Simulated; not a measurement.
# Eu2ZrSnO6 (Fm-3m): refractive index against wavelength

The refractive index of Eu2ZrSnO6 (Fm-3m) below the direct gap (2.92 eV on the mesh) is read from one computed spectrum, n = √(Re ε).

Symmetry: Fm-3m, No. 225, cubic system. Conventional cell: a = 8.296 Å, b = 8.296 Å, c = 8.296 Å, α = 90.00°, β = 90.00°, γ = 90.00°. Eu on site c has 12 O at 2.93 Å as nearest neighbours. Sn on site a is surrounded by 6 O at 2.06 Å. Zr on site b is surrounded by 6 O at 2.09 Å. O on site e is surrounded by 1 Sn at 2.06 Å and 1 Zr at 2.09 Å.

Method: PBE+U, independent particles, k-mesh 5×5×5 with interpolation inside its cells, Gaussian parameter 0.15 eV.

Launch of the response step: `dft run input.yaml --threads 4 --pin off --max-ram 8192MiB --backend cpu --events-out ev --progress --plain --runs-dir out`. The run took 4.7 min, on 4 threads of Arm Neoverse N1, with other jobs on the host.

```
wavelength (nm)  photon energy E (eV)       n
           2000                 0.620  2.2167
           1550                 0.800  2.2211
           1310                 0.946  2.2257
           1064                 1.165  2.2340
            850                 1.459  2.2484
            700                 1.771  2.2684
            633                 1.959       ?
```

In the single-oscillator model n² − 1 = E₀E_d/(E₀² − E²), so 1/(n² − 1) = E₀/E_d − E²/(E₀E_d) is linear in E².

Working, on the rows shown:

| x = E² (eV²) | y = 1/(n² − 1) |
| --- | --- |
| 0.384302 | 0.255509 |
| 0.639837 | 0.25424 |
| 0.895757 | 0.252925 |
| 1.35784 | 0.250579 |
| 2.12762 | 0.246591 |
| 3.13716 | 0.241217 |

Means: x̄ = 1.4238, ȳ = 0.25018. Σ(x − x̄)(y − ȳ) = -0.02808, Σ(x − x̄)² = 5.409. Slope = -0.02808 / 5.409 = -0.005191; intercept = ȳ − slope · x̄ = 0.25757. Turned back into n, the line misses the rows shown by at most 0.00025.

**Question.** Fill in the last column of the withheld row.

**Answer.** At x = 3.8364 the line gives y = 0.23765, that is 2.2821. The run gave 2.2830, so the extrapolation is off by 0.00093, 1.4 % of the range in the table.

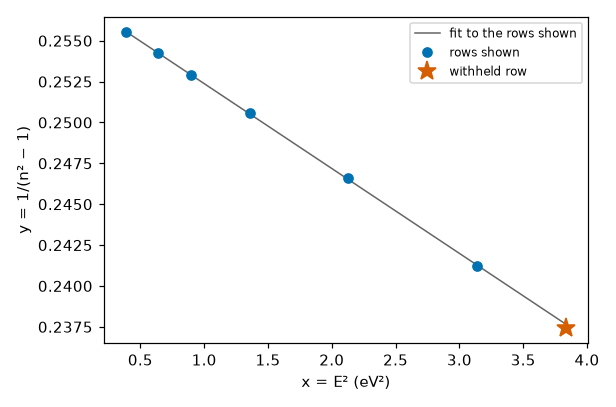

Refitted with all rows, the slope is -0.005239 and the intercept 0.25762. These give E₀ = √(intercept/−slope) = 7.01 eV and E_d = E₀/intercept = 27.2 eV; E₀ is 2.4 times the direct gap. The electronic limit at long wavelengths, without lattice vibrations, is n = √(1 + 1/intercept) = 2.209. Excitons are left out and so are local fields; PBE gaps are as a rule too small. Spin-orbit coupling is left out.

[Logs are printed without paths, hosts, clocks, repeated set-up lines and the standing remarks that a program may print on its own settings, such as how far it seeks lower states.]
